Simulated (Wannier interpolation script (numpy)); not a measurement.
# LiPd: spin Hall effect against filling

LiPd (space group P6̄m2, No. 187), with a = 2.767 Å and c = 4.131 Å. The sum runs over 102 × 102 × 68 k-points of a Wannier model, built from a PBE run with spin–orbit coupling in the unnamed code on 6 × 6 × 4 points, with Fermi occupations at 300 K. The component σ^z_xy gives the flow along x of spin along z when the field points along y; the unit is (ħ/e) S/cm, and numbers given in ħ/2e are twice as large. Here x lies along a and z along c.

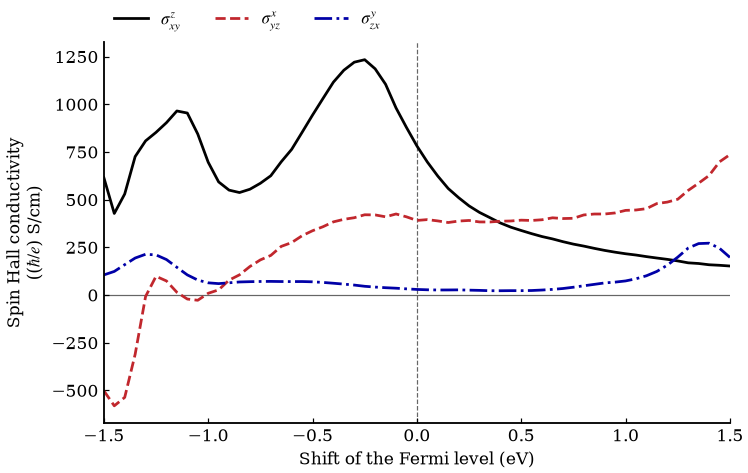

At the Fermi level the component σ^z_xy is 782 (ħ/e) S/cm. It is sensitive to the filling: within 0.1 eV to either side it ranges from 624 to 981 (ħ/e) S/cm. σ^z_xy keeps its sign over the range shown. σ^z_xy lies farthest from zero at −0.25 eV, with 1230 (ħ/e) S/cm. Other potentials or Wannier functions can move such values by a tenth or more. Small kinks in the curve can come from the finite mesh. The other components shown are σ^x_yz = 391 and σ^y_zx = 29 (ħ/e) S/cm at the Fermi level, so the response depends on how spin and current lie to the crystal axes. The bands are held fixed while the Fermi level moves. What impurities add to the effect isn't part of this sum.

Unless a measurement is named, the values are calculated.

Run time: 77 s on 2 threads of Arm Neoverse V1, shared host (Wannier interpolation script, sums over meshes up to 102×102×68, PBE, spin-orbit, LiPd, 2 atoms, k-mesh 6×6×4, cutoff 420 eV). The earlier runs whose files it reads are not counted.
